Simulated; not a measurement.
# KCaF₃: crystal structure

KCaF₃, tetragonal, space group I4/mcm (No. 140); a = 6.098 Å and c = 8.877 Å. Cell and atoms were relaxed with PBEsol.

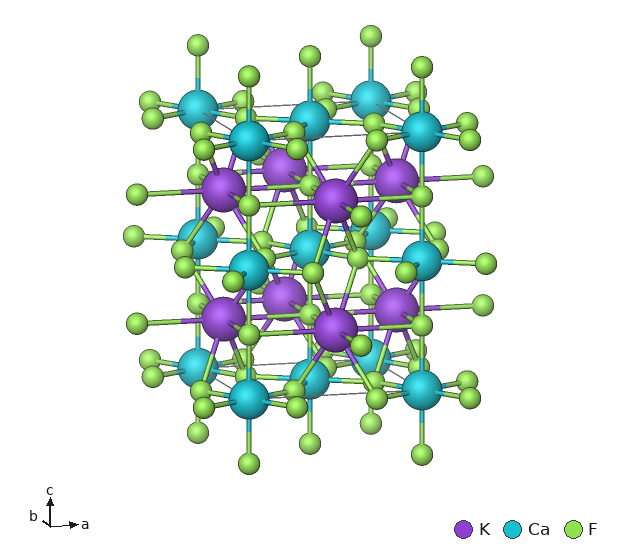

Atoms beyond the cell are drawn where they complete the neighbours of those inside.

Around each K lie eight F, four at 2.73 Å and four at 3.05 Å. Each Ca has six F neighbours, 2.22–2.23 Å away, at the corners of an octahedron. The CaF₆ octahedra share corners with one another. Taken together, the bonds run through the whole crystal in three dimensions.

With 4 formula units in a cell of 330.1 Å³ the density is 2.74 g/cm³. The run says nothing on whether this crystal structure is the stable one.

Run time: 17 s on 4 threads of Arm Neoverse V1, shared host (cell relaxation, PBEsol, KCaF3, 10 atoms, k-mesh 6×6×6, cutoff 420 eV).
